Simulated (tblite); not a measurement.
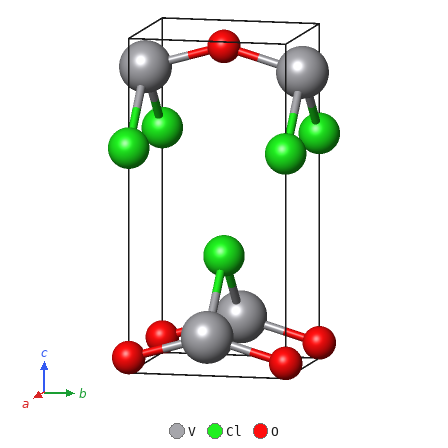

System: VClO, space group Pmmn (No. 59). The picture shows the conventional cell.

Structure:
```
CELL_PARAMETERS angstrom
3.30000 0.00000 0.00000
0.00000 3.78000 0.00000
0.00000 0.00000 7.91000
ATOMIC_POSITIONS crystal
V 0.50000 0.00000 0.88520
V 0.00000 0.50000 0.11480
Cl 0.00000 0.00000 0.67210
Cl 0.50000 0.50000 0.32790
O 0.00000 0.00000 0.04580
O 0.50000 0.50000 0.95420
```

How it was computed, with tblite 0.8.0: tight-binding or semiempirical theory, collinear spins; energies at scaled volumes of the given cell, shape and fractions fixed, counted from the fit's minimum, third-order Birch-Murnaghan fit. Level: GFN1-xTB, collinear spin.

- k mesh: 1×1×1
- occupations: Fermi–Dirac
- smearing width: 0.05 eV
- potentials: the method's own minimal valence basis
- fixed cell moment: 4 μB
- program settings: supercell 3,3,1

What does the calculation give for the energy against volume? The volume takes the values 15.46, 15.79, 16.12, 16.44, 16.77, 17.10, 17.43 Å³/atom.

A third-order Birch–Murnaghan fit gives V0 = 15.65 Å³/atom, B0 = 63.9 GPa and B′ = 4.7. The energy is 0.50 meV/atom at volume 15.46 Å³/atom and 32.86 meV/atom at 17.43 Å³/atom; the lowest computed point is at volume 15.79 Å³/atom (0.23 meV/atom).

```csv
volume (Å³/atom),energy (meV/atom)
15.46,0.50
15.79,0.23
16.12,2.58
16.44,7.27
16.77,14.03
17.10,22.63
17.43,32.86
```

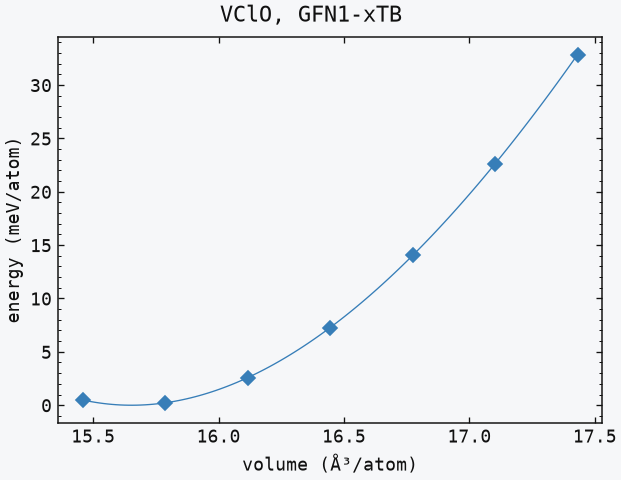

Keep in mind: gamma point supercell; shape and atomic fractions are frozen while scaling, which makes layered, chain and framework solids too stiff.

Time and hardware: 7 timed runs behind this took 5.2 to 37 s of wall time each (median 5.3 s), on one thread of Arm Neoverse V2. The hosts were shared with other jobs.
